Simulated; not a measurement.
# How the atoms sit in HfSi

HfSi in the orthorhombic space group Pnma, with a = 6.769 Å, b = 3.727 Å and c = 5.164 Å. The picture shows the structure after relaxing cell and atoms with LDA.

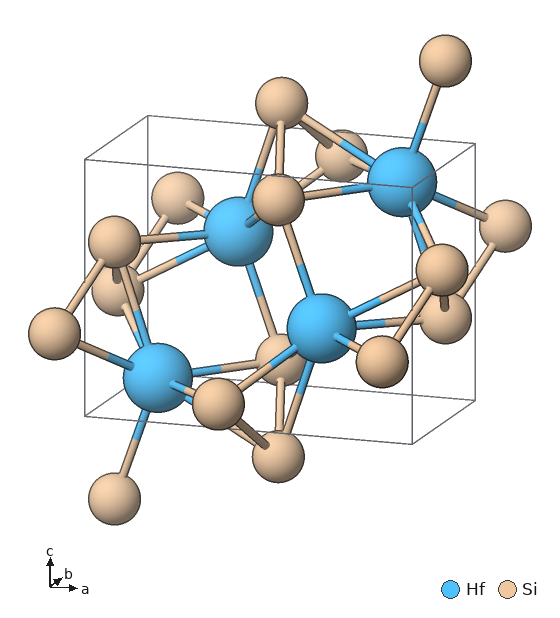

Thin lines mark the conventional cell. Atoms beyond the cell are drawn where they complete the neighbours of those inside.

Each Hf has seven Si neighbours, five at 2.66–2.67 Å and two at 2.80–2.85 Å. Each Si is bound to seven Hf and two Si. The bonds link all atoms into one three-dimensional net.

The conventional cell holds 4 formula units in 130.3 Å³, which makes a density of 10.53 g/cm³. The structure is taken as given: this run doesn't tell whether it is the form that the compound takes at room conditions.

Cost of the run (cell relaxation, LDA, HfSi, 8 atoms, k-mesh 6×10×8, cutoff 420 eV): 13 min of wall time on 1 thread of Arm Neoverse N1, shared host.
